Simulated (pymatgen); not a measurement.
# Sr₂CoSbO₆ seen with X-rays and with neutrons

Sr₂CoSbO₆ (space group I4/mmm, No. 139); a = 5.736 Å and c = 7.792 Å (computed by DFT). The two patterns below are simulations from the same structure, for X-rays of 0.6887 Å and neutrons of 1.594 Å (without magnetic scattering). The axis Q = 4π sin θ/λ doesn’t depend on the wavelength, so lines of the same planes stand at the same place.

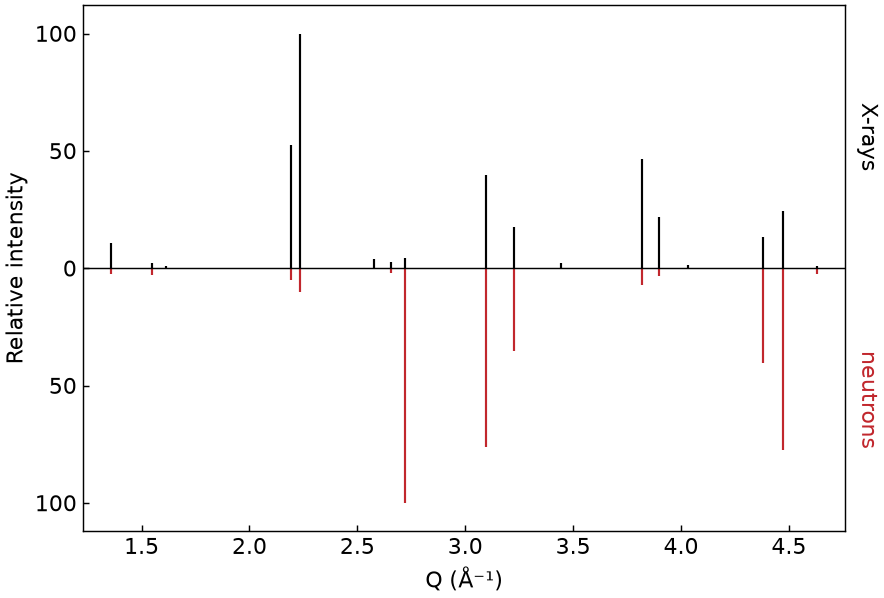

In the range that both cover, (112) (d = 2.810 Å) is the strongest line with X-rays and (202) (d = 2.310 Å) with neutrons. (202) goes from 5 % with X-rays to 100 % with neutrons. (112) goes from 100 % with X-rays to 10 % with neutrons. X-rays scatter from electrons, so Sb with 51 of them outweighs O with 8, and the atoms' scattering falls off towards high Q. Neutrons scatter from nuclei, without such a fall-off, and with scattering lengths that have nothing to do with the number of electrons: 5.6 fm for Sb, 7.0 fm for Sr, 2.5 fm for Co and 5.8 fm for O. The X-ray pattern was computed with the atoms at rest, the neutron pattern with B factors of 0.2 to 0.4 Å². Both patterns are scaled to their strongest line in the range shown; lines under about 2 % are missing. The structure is taken as given: this run doesn't tell whether it is the form that the compound takes at room conditions.

Run times and hardware (pymatgen, Sr2CoSbO6), all on 1 thread of Arm Neoverse V2, shared host:

| run | wall time |
| --- | --- |
| X-ray powder pattern | 1.4 s |
| neutron powder pattern | 1.5 s |
